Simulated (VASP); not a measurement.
# InSe with LDA: from relaxation to properties, part 3 of 5

Aim: relax InSe, then compute properties on the relaxed cell. The start is a cell from a database of measured crystal structures.

VASP 6.6.1, plane waves and PAW; the level of theory is named at each step.

So far, gap on the k-mesh (eV): step 2 (relaxing cell and atoms (LDA)) 0.620; step 3 (second relaxation) 0.619. The relaxed cell has a = 3.978, c = 24.351 Å (conventional setting).

**5. Bands along the symmetry lines (LDA)**

Level of this step: LDA; plane waves and PAW (In_d, Se) (VASP).

The mesh alone shows little of the dispersion and can miss band extrema, so KPOINTS_OPT adds a path through the symmetry points after the self-consistent cycle.

Contents of INCAR:

```
SYSTEM = InSe
PREC = Accurate
ENCUT = 400
EDIFF = 1E-06
NELM = 100
ISMEAR = 0
SIGMA = 0.05
LREAL = .FALSE.
ALGO = Normal
GGA = CA
NBANDS = 33
LORBIT = 11
LWAVE = .FALSE.
LCHARG = .FALSE.
KPAR = 4
```

Contents of POSCAR:

```
InSe
1.0
    1.9891432120      1.1484323689      8.1168788165
   -1.9891432120      1.1484323689      8.1168788165
    0.0000000000     -2.2968647379      8.1168788165
In Se
2 2
Direct
    0.9997355226      0.9997355226      0.9997355226
    0.1124797181      0.1124797181      0.1124797181
    0.6143096607      0.6143096607      0.6143096607
    0.8311750986      0.8311750986      0.8311750986
```

Contents of KPOINTS:

```
Automatic mesh
0
Gamma
7 7 7
0 0 0
```

Contents of KPOINTS_OPT:

```
Line mode
16
Line-mode
Reciprocal
  0.00000000   0.00000000   0.00000000 GAMMA
  0.50000000   0.00000000   0.00000000 L

  0.50000000   0.00000000   0.00000000 L
  0.50000000   0.18001237  -0.18001237 B1

  0.81998763   0.50000000   0.18001237 B
  0.50000000   0.50000000   0.50000000 Z

  0.50000000   0.50000000   0.50000000 Z
  0.00000000   0.00000000   0.00000000 GAMMA

  0.00000000   0.00000000   0.00000000 GAMMA
  0.34000618   0.00000000  -0.34000618 X

  0.65999382   0.34000618   0.00000000 Q
  0.50000000   0.50000000   0.00000000 F

  0.50000000   0.50000000   0.00000000 F
  0.65999382   0.65999382   0.18001237 P1

  0.65999382   0.65999382   0.18001237 P1
  0.50000000   0.50000000   0.50000000 Z

  0.50000000   0.00000000   0.00000000 L
  0.81998763   0.34000618   0.34000618 P
```

Potentials, in the order of the species: In_d and Se (LDA family, release 64).

Started as:

```
> mpirun -np 4 vasp_std
```

The program printed:

```text
[... set-up lines as in an earlier step ...]
 entering main loop
       N       E                     dE             d eps       ncg     rms          rms(c)
DAV:   1     0.324307564411E+03    0.32431E+03   -0.14227E+04  2936   0.108E+03
DAV:   2     0.227258886199E+02   -0.30158E+03   -0.28661E+03  2984   0.318E+02
DAV:   3    -0.153601644575E+02   -0.38086E+02   -0.37410E+02  3561   0.121E+02
DAV:   4    -0.170878383086E+02   -0.17277E+01   -0.17233E+01  3461   0.268E+01
DAV:   5    -0.171667280985E+02   -0.78890E-01   -0.78878E-01  4526   0.540E+00    0.712E+00
DAV:   6    -0.167206266387E+02    0.44610E+00   -0.64170E-01  4211   0.120E+01    0.437E+00
DAV:   7    -0.166753746139E+02    0.45252E-01   -0.26849E-01  4037   0.317E+00    0.110E+00
DAV:   8    -0.166701257546E+02    0.52489E-02   -0.23597E-02  4405   0.143E+00    0.553E-01
DAV:   9    -0.166693219602E+02    0.80379E-03   -0.40197E-03  3846   0.370E-01    0.145E-01
DAV:  10    -0.166693378178E+02   -0.15858E-04   -0.22138E-04  4024   0.904E-02    0.765E-02
DAV:  11    -0.166693508079E+02   -0.12990E-04   -0.42947E-05  3989   0.498E-02    0.182E-02
DAV:  12    -0.166693466707E+02    0.41371E-05   -0.99193E-06  3989   0.262E-02    0.133E-02
DAV:  13    -0.166693471841E+02   -0.51334E-06   -0.18918E-06  2776   0.605E-03
   1 F= -.16669347E+02 E0= -.16669347E+02  d E =-.171992E-14
 Start KPOINTS_OPT (optional k-point list driver)
k-point batch [1-44\144]
       N       E                     dE             ncg
DAV:   1     0.537188867894E+04   -0.29691E+05     2920
DAV:   2    -0.792704126081E+04   -0.13299E+05     2928
DAV:   3    -0.960139228685E+04   -0.16744E+04     3553
DAV:   4    -0.967601237764E+04   -0.74620E+02     3455
DAV:   5    -0.967949525100E+04   -0.34829E+01     4552
DAV:   6    -0.967954246770E+04   -0.47217E-01     3552
DAV:   7    -0.967954451599E+04   -0.20483E-02     4512
DAV:   8    -0.967954455511E+04   -0.39128E-04     3592
DAV:   9    -0.967954455621E+04   -0.10975E-05     2472
DAV:  10    -0.967954455663E+04   -0.41985E-06     2192
[...]
k-point batch [133-144\144]
       N       E                     dE             ncg
DAV:   1     0.265375998079E+05   -0.10989E+05      792
DAV:   2     0.229829783828E+05   -0.35546E+04      800
DAV:   3     0.225434873294E+05   -0.43949E+03      962
DAV:   4     0.225240939462E+05   -0.19393E+02     1000
DAV:   5     0.225231796196E+05   -0.91433E+00     1216
DAV:   6     0.225231665009E+05   -0.13119E-01     1016
DAV:   7     0.225231659754E+05   -0.52552E-03     1200
DAV:   8     0.225231659641E+05   -0.11301E-04     1032
DAV:   9     0.225231659638E+05   -0.30803E-06      640
```

Wall time 5.7 min (4 MPI ranks of AMD EPYC 7R43, shared host); peak memory 1.4 GiB; 22 min of CPU time.

OUTCAR, selected parts (step 5):

```text
   k-points           NKPTS =     44   k-points in BZ     NKDIM =     44   number of bands    NBANDS=     33

   NELECT =      38.0000    total number of electrons

 E-fermi :   4.6125

 k-point     1 :       0.0000    0.0000    0.0000
  band No.  band energies     occupation
    ...
     15       2.7289      2.00000
     16       3.0558      2.00000
     17       3.0558      2.00000
     18       3.2357      2.00000
     19       3.2357      2.00000
     20       6.2457      0.00000
     21       6.4533      0.00000
     22       8.7081      0.00000
     23       8.7081      0.00000
     24       9.5272      0.00000
    ...

  Total       -0.0205400     -0.0205400     -0.0095283      0.0000000      0.0000000      0.0000000
  in kB       -0.2958005     -0.2958005     -0.1372183      0.0000000      0.0000000      0.0000000
  external PRESSURE =      -0.2429398 kB  Pullay stress =       0.0000000 kB

 POSITION                                       TOTAL-FORCE (eV/Angst)
 -----------------------------------------------------------------------------------
      0.00000     -0.00000     24.34420         0.000000     -0.000000      0.004661
      0.00000     -0.00000      2.73895         0.000000      0.000000     -0.003562
      0.00000     -0.00000     14.95883         0.000000     -0.000000      0.002628
      0.00000     -0.00000     20.23964         0.000000      0.000000     -0.003727
 -----------------------------------------------------------------------------------
    total drift:                               -0.000000     -0.000000     -0.001500

  FREE ENERGIE OF THE ION-ELECTRON SYSTEM (eV)
  ---------------------------------------------------
  free  energy   TOTEN  =       -16.6693471841 eV

  energy  without entropy=      -16.6693471841  energy(sigma->0) =      -16.66934718

[... 8 parts as in an earlier step ...]

[... 8 further parts left out ...]
```

Spin-orbit coupling is off here; with elements this heavy it splits and shifts levels by tenths of an eV or more.

This step gave:

```yaml
bands: 33
fermi_energy: 4.612 eV
pressure: -0.02429 GPa
least_gap_on_mesh_and_path: 0.1867 eV
least_direct_gap_on_mesh_and_path: 0.1887 eV
valence_top_at_k: 0.5107, 0.5107, 0.4787
conduction_bottom_at_k: 0.5, 0.5, 0.5
least_direct_gap_at_k: 0.5, 0.5, 0.5
```

The electronic bands at the labelled points (eV, zero at the valence-band top; v1 is the highest filled band, c1 the lowest empty one):

```
    point     v4     v3     v2     v1    c1    c2    c3    c4
        Γ  -1.49  -1.49  -1.31  -1.31  1.70  1.91  4.16  4.16
        L  -2.67  -2.58  -2.36  -1.80  0.90  1.89  3.56  3.89
       B1  -3.91  -2.75  -2.45  -1.92  1.44  2.41  3.18  4.30
jump to B  -3.91  -2.75  -2.45  -1.92  1.44  2.41  3.18  4.30
        Z  -1.57  -1.22  -1.22   0.00  0.19  1.96  4.04  4.04
        Γ  -1.49  -1.49  -1.31  -1.31  1.70  1.91  4.16  4.16
        X  -3.94  -2.80  -2.42  -1.88  1.52  2.24  3.27  4.25
jump to Q  -3.94  -2.80  -2.42  -1.88  1.52  2.24  3.27  4.25
        F  -2.90  -2.76  -2.13  -1.65  0.90  1.88  3.12  3.33
       P1  -2.80  -2.73  -2.17  -1.85  1.19  1.66  3.17  3.61
        Z  -1.57  -1.22  -1.22   0.00  0.19  1.96  4.04  4.04
jump to L  -2.67  -2.58  -2.36  -1.80  0.90  1.89  3.56  3.89
        P  -2.80  -2.73  -2.17  -1.85  1.19  1.66  3.17  3.61
```

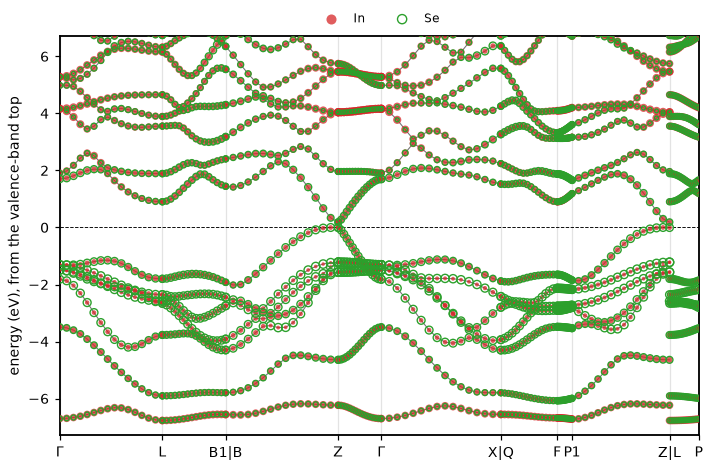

Electronic bands along the path; dots are coloured as in the legend, and their area grows with the weight.

The path lowers the gap by 0.43 eV against the mesh alone, so a band edge lies off the mesh.

**6. Total and projected DOS (LDA)**

Here the states are counted by energy and projected on the atoms. The mesh is finer than in the run before.

INCAR, as its differences from that of step 5:

```diff
@@ -5,3 +5,3 @@
 NELM = 100
-ISMEAR = 0
+ISMEAR = -5
 SIGMA = 0.05
@@ -15 +15,2 @@
 KPAR = 4
+NEDOS = 2001
```

POSCAR is that of step 5.

Contents of KPOINTS:

```
Automatic mesh
0
Gamma
10 10 10
0 0 0
```

Started as:

```
> mpirun -np 4 vasp_std
```

The program printed:

```text
[... set-up lines as in an earlier step ...]
 entering main loop
       N       E                     dE             d eps       ncg     rms          rms(c)
DAV:   1     0.321472415459E+03    0.32147E+03   -0.14259E+04  7664   0.108E+03
DAV:   2     0.215201383331E+02   -0.29995E+03   -0.28551E+03  7882   0.312E+02
DAV:   3    -0.154388105064E+02   -0.36959E+02   -0.36315E+02  9439   0.120E+02
DAV:   4    -0.170916041201E+02   -0.16528E+01   -0.16489E+01  9131   0.263E+01
DAV:   5    -0.171677595560E+02   -0.76155E-01   -0.76145E-01 11831   0.529E+00    0.713E+00
DAV:   6    -0.167221390045E+02    0.44562E+00   -0.64186E-01 10964   0.120E+01    0.437E+00
DAV:   7    -0.166769827075E+02    0.45156E-01   -0.26846E-01 10605   0.317E+00    0.110E+00
DAV:   8    -0.166717482908E+02    0.52344E-02   -0.23813E-02 11720   0.144E+00    0.554E-01
DAV:   9    -0.166709475564E+02    0.80073E-03   -0.39924E-03 10075   0.367E-01    0.143E-01
DAV:  10    -0.166709642584E+02   -0.16702E-04   -0.22311E-04 10758   0.897E-02    0.769E-02
DAV:  11    -0.166709771231E+02   -0.12865E-04   -0.42028E-05 10509   0.496E-02    0.181E-02
DAV:  12    -0.166709729996E+02    0.41235E-05   -0.98982E-06 10425   0.265E-02    0.133E-02
DAV:  13    -0.166709735075E+02   -0.50795E-06   -0.18495E-06  7348   0.599E-03
   1 F= -.16670974E+02 E0= -.16670974E+02  d E =0.000000E+00
```

Run time: 4.6 min. Hardware: 4 MPI ranks; peak memory 1.8 GiB; 18 min of CPU time.

OUTCAR, selected parts (step 6):

```text
   k-points           NKPTS =    116   k-points in BZ     NKDIM =    116   number of bands    NBANDS=     33

   NELECT =      38.0000    total number of electrons

 E-fermi :   4.5567

 k-point     1 :       0.0000    0.0000    0.0000
  band No.  band energies     occupation
    ...
     15       2.7287      2.00000
     16       3.0547      2.00000
     17       3.0547      2.00000
     18       3.2346      2.00000
     19       3.2346      2.00000
     20       6.2451      0.00000
     21       6.4529      0.00000
     22       8.7081      0.00000
     23       8.7081      0.00000
     24       9.5273      0.00000
    ...

  Total       -0.0393287     -0.0393287      0.0019851      0.0000000     -0.0000000      0.0000000
  in kB       -0.5663810     -0.5663810      0.0285874      0.0000000     -0.0000000      0.0000000
  external PRESSURE =      -0.3680582 kB  Pullay stress =       0.0000000 kB

 POSITION                                       TOTAL-FORCE (eV/Angst)
 -----------------------------------------------------------------------------------
      0.00000     -0.00000     24.34420         0.000000     -0.000000      0.008810
      0.00000     -0.00000      2.73895         0.000000      0.000000     -0.007768
      0.00000     -0.00000     14.95883         0.000000      0.000000     -0.000097
      0.00000     -0.00000     20.23964         0.000000      0.000000     -0.000946
 -----------------------------------------------------------------------------------
    total drift:                               -0.000000     -0.000000     -0.001513

  FREE ENERGIE OF THE ION-ELECTRON SYSTEM (eV)
  ---------------------------------------------------
  free  energy   TOTEN  =       -16.6709735075 eV

  energy  without entropy=      -16.6709735075  energy(sigma->0) =      -16.67097351

[... 6 parts as in an earlier step ...]

[... 10 further parts left out ...]
```

Numbers from this step:

| Item | Value |
| --- | --- |
| irreducible k-points | 116 |
| Fermi energy | 4.557 eV |
| pressure | -0.03681 GPa |
| valence top at k | 0.5, 0.5, 0.5 |
| gap on the k-mesh | 0.1880 eV |
| least direct gap on the k-mesh | 0.1880 eV |

The density of states has structure finer than the step of the table below, so its rows give means over 1 eV, whole bins alone (the curve runs from -12.0 to 6.51 eV). Peaks (eV: height): total -6.5: 5.65, -6.3: 5.19, -2.3: 5.10, 4.3: 6.77; Se p -5.8: 0.950, -3.9: 1.14, -2.3: 2.18, 1.9: 0.978; In p -1.8: 0.629, 3.7: 1.01, 4.2: 1.60, 5.7: 0.681; In s -6.5: 2.45, -6.3: 2.08, -5.8: 1.14, 2.0: 0.888; Se s -6.3: 0.369, -4.5: 0.0702, 1.9: 0.112, 3.7: 0.133.

States under -12.0 eV and over 6.5 eV are left out. Density of states against energy, zero at the valence-band top; means over each step; values in states/eV/cell:

```
energy (eV)  total    Se p     In p     In s     Se s     Se d
         -8      0       0        0        0        0        0
         -7  0.833   0.121  0.00941    0.354   0.0186  0.00365
         -6   2.11   0.355   0.0713    0.734   0.0896  0.00783
         -5  0.767   0.187   0.0244    0.212   0.0391  0.00304
         -4   2.07   0.649    0.218    0.121   0.0345  0.00417
         -3   2.99    1.15    0.337   0.0647   0.0222  0.00987
         -2   3.88    1.62    0.469   0.0817   0.0274   0.0124
         -1   1.22   0.476    0.184   0.0446  0.00760  0.00260
          0  0.107  0.0469   0.0132  0.00356  0.00170   8.5e-5
          1  0.505  0.0838   0.0410   0.0745   0.0202  0.00820
          2   3.21   0.673    0.239    0.598   0.0762   0.0581
          3   1.26   0.143    0.233   0.0587   0.0367   0.0363
          4   4.13   0.487    0.924    0.116   0.0594    0.160
          5   1.16   0.138    0.280   0.0498   0.0122   0.0659
          6   2.28   0.154    0.564   0.0183   0.0341    0.157
```

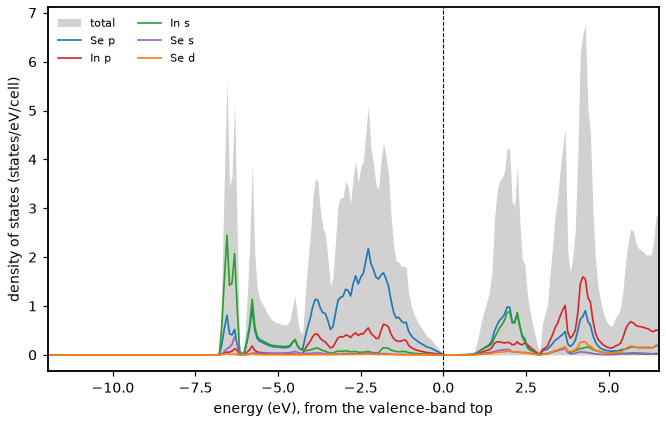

Density of states, plotted against energy.

The gap on this mesh is 0.19 eV. In the top eV of the valence band the largest shares in the PAW spheres are Se p 41 % and In p 13 %; in the lowest eV of the conduction band, Se p 17 %, In s 17 % and In p 7 %. The rest lies in smaller channels or between the spheres.

**7. Zone-centre phonons (LDA)**

Zone-centre modes test whether the atoms sit at a minimum within this cell. IBRION = 8 takes the force constants from linear response, which needs tightly converged orbitals.

Contents of INCAR:

```
SYSTEM = InSe
PREC = Accurate
ENCUT = 400
EDIFF = 1E-08
NELM = 100
ISMEAR = 0
SIGMA = 0.05
LREAL = .FALSE.
ALGO = Normal
GGA = CA
NBANDS = 25
LORBIT = 11
LWAVE = .FALSE.
LCHARG = .FALSE.
KPAR = 4
IBRION = 8
ISIF = 2
```

POSCAR is that of step 6.

Contents of KPOINTS:

```
Automatic mesh
0
Gamma
7 7 7
0 0 0
```

Started as:

```
> mpirun -np 4 vasp_std
```

The program printed:

```text
[... set-up lines as in an earlier step ...]
 entering main loop
       N       E                     dE             d eps       ncg     rms          rms(c)
[... 11 cycles as in an earlier step ...]
DAV:  12    -0.166693468028E+02    0.31724E-05   -0.10083E-05  3296   0.347E-02    0.129E-02
DAV:  13    -0.166693471433E+02   -0.34051E-06   -0.18132E-06  2886   0.818E-03    0.759E-03
DAV:  14    -0.166693472163E+02   -0.73042E-07   -0.53661E-07  3181   0.101E-02    0.175E-03
DAV:  15    -0.166693472055E+02    0.10851E-07   -0.54342E-08  2117   0.243E-03    0.585E-04
DAV:  16    -0.166693472056E+02   -0.15734E-09   -0.79108E-09  1244   0.656E-04
   1 F= -.16669347E+02 E0= -.16669347E+02  d E =-.631077E-14
 Linear response reoptimize wavefunctions to high precision
DAV:   1    -0.166693472059E+02   -0.22692E-09   -0.22260E-09  1322   0.544E-04
DAV:   2    -0.166693472059E+02   -0.63665E-10   -0.80224E-10  1241   0.263E-04
 Linear response DOF=           8
 Linear response progress:
  Degree of freedom:   1/  8
       N       E                     dE             d eps       ncg     rms          rms(c)
RMM:   1    -0.234835428497E+00   -0.23484E+00   -0.87261E-02 12081   0.440E+00
RMM:   2    -0.236673219932E+00   -0.18378E-02   -0.18735E-02 13649   0.109E+00    0.998E-02
RMM:   3    -0.236786809645E+00   -0.11359E-03   -0.25008E-03 15593   0.355E-01    0.373E-02
RMM:   4    -0.236677149094E+00    0.10966E-03   -0.22623E-04 15744   0.118E-01    0.283E-02
[...]
RMM:  31    -0.236636936507E+00   -0.20754E-07    0.17626E-07 16611   0.205E-04    0.142E-07
RMM:  32    -0.236636933142E+00    0.33657E-08    0.17782E-07 16562   0.205E-04    0.133E-07
RMM:  33    -0.236636904926E+00    0.28216E-07    0.17831E-07 16545   0.205E-04    0.157E-07
 first order change of Fermi-energy  -0.20183E-05
 force on displaced ion       1 direction 1 :  -5.342   0.000  -0.000
 Linear response progress:
  Degree of freedom:   2/  8
       N       E                     dE             d eps       ncg     rms          rms(c)
RMM:   1    -0.248170255946E+00   -0.24817E+00   -0.84114E-02  2994   0.463E+00
RMM:   2    -0.250292718010E+00   -0.21225E-02   -0.23350E-02  3436   0.121E+00    0.143E-01
RMM:   3    -0.250244198191E+00    0.48520E-04   -0.31451E-03  4008   0.430E-01    0.602E-02
RMM:   4    -0.250032327935E+00    0.21187E-03   -0.31168E-04  4035   0.125E-01    0.403E-02
[...]
RMM:  10    -0.249906242934E+00    0.44879E-05   -0.41312E-08  4198   0.118E-03    0.110E-03
RMM:  11    -0.249906313003E+00   -0.70070E-07    0.51762E-08  4086   0.673E-04    0.139E-04
RMM:  12    -0.249906315801E+00   -0.27976E-08   -0.57274E-08  4147   0.460E-04    0.716E-04
 first order change of Fermi-energy  -0.88697E+00
 force on displaced ion       1 direction 3 :   0.000   0.000 -11.446
 Linear response progress:
  Degree of freedom:   3/  8
       N       E                     dE             d eps       ncg     rms          rms(c)
RMM:   1    -0.234878526199E+00   -0.23488E+00   -0.87624E-02 12072   0.440E+00
RMM:   2    -0.236672190596E+00   -0.17937E-02   -0.18625E-02 13656   0.109E+00    0.998E-02
RMM:   3    -0.236785560426E+00   -0.11337E-03   -0.24722E-03 15509   0.356E-01    0.373E-02
RMM:   4    -0.236675214364E+00    0.11035E-03   -0.22503E-04 15764   0.119E-01    0.281E-02
[...]
RMM:  26    -0.236634178715E+00   -0.16581E-07    0.29580E-08 16048   0.218E-04    0.212E-07
RMM:  27    -0.236634215953E+00   -0.37239E-07    0.43963E-08 16006   0.218E-04    0.228E-07
RMM:  28    -0.236634169401E+00    0.46552E-07    0.31279E-08 15933   0.218E-04    0.195E-07
```

Wall time 51 min (4 MPI ranks).

The run was cut off at its time limit.

More ranks or a longer limit would be the way on.

[end of part 3 of 5]

[Lines on the potential files, build, host, timing and source positions are cut from VASP's logs without a mark.]

[Logs are printed without paths, hosts, clocks, repeated set-up lines and the standing remarks that a program may print on its own settings, such as how far it seeks lower states.]

[Hosts, paths, dates, database ids (printed as entryN), source tags and the programs' standing remarks are cut or masked in the printed files.]

[A measured line is paired with the nearest computed mode of its activity, which favours agreement.]

[In band tables of VASP the shares of atoms and orbitals are scaled to a sum of 1 inside the atoms' spheres.]
